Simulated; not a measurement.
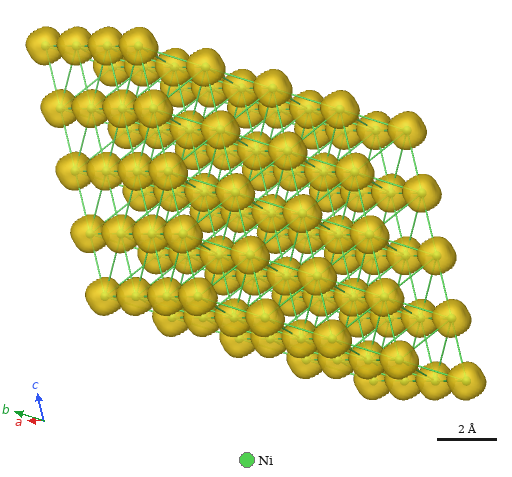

Figure. Ni. Isosurface of the magnetisation density (up minus down) at +0.2 e/Å³ (yellow), seen at an oblique angle. Sticks mark near contacts.

Space group P-1; a structure from a database of computed crystals, not necessarily the ambient phase; changed on purpose from its base cell (cell strained at random at fixed volume); spin-polarised.

Level of theory: the program Kohn-Sham DFT of a periodic cell, RPBE with D4, DFT+U, JTH PAW.

```cif
data_structure
_symmetry_space_group_name_H-M 'P 1'
_symmetry_Int_Tables_number 1
_cell_length_a 2.4220
_cell_length_b 2.4250
_cell_length_c 2.4456
_cell_angle_alpha 60.860
_cell_angle_beta 61.684
_cell_angle_gamma 61.887
_cell_volume 10.49
loop_
_atom_site_label
_atom_site_type_symbol
_atom_site_fract_x
_atom_site_fract_y
_atom_site_fract_z
_atom_site_occupancy
Ni1 Ni 0.00000 0.00000 0.00000 1
```

Where is the spin, and how is it ordered?

The spin density sits on Ni: +0.6 μB in one cell of 1 atoms: parallel moments, as they must be, since the calculation's own cell holds one magnetic site. The cell of the calculation (1 atoms) carries 0.6 μB of net spin moment.

The run behind this needed 1.8 min on 2 threads of Arm Neoverse V2. The host was shared, and the program was a development build.
